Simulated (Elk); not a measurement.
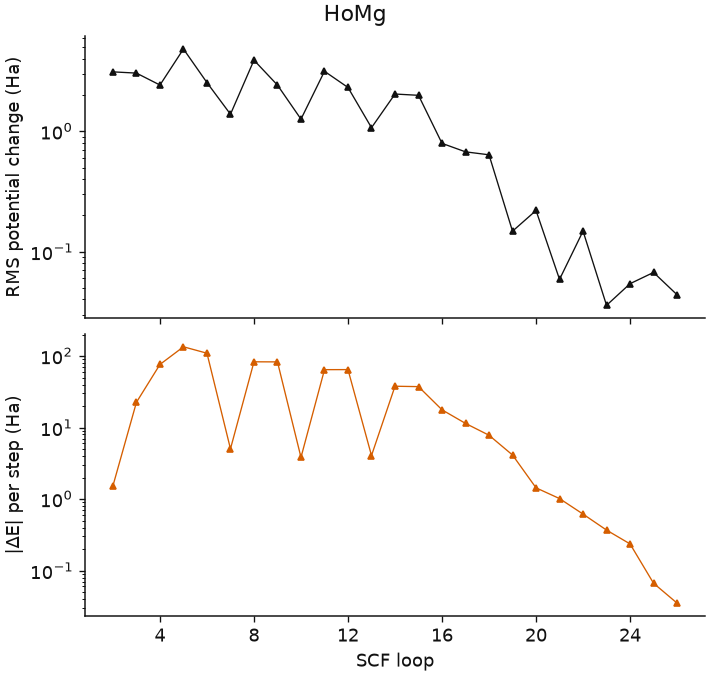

Figure. SCF loops of a calculation: RMS potential change, step-to-step change of the total energy. HoMg (P4/mmm, 2 atoms in the cell; z stretched by −2 % at fixed volume); DFT, PBE, all-electron APW+lo, Dirac cores, scalar-relativistic bands (Elk 11.2.3, patched build); R·Gmax 8, smearing of 0.027 eV, 8×8×8 k-mesh, collinear spins. The target for the potential change is 10⁻⁶ Ha, and the program also tests an averaged energy change.

It was still iterating, at step 26, when the time limit ended it. The potential change comes down slowly and unevenly, and has reached only 0.04 when the run stops. The potential change starts near 3 and ends near 0.04 Ha.

Time and hardware: the Elk run behind this (2 atoms in its input) was stopped at its time limit after 5.4 min of wall time on one thread (processor not recorded).
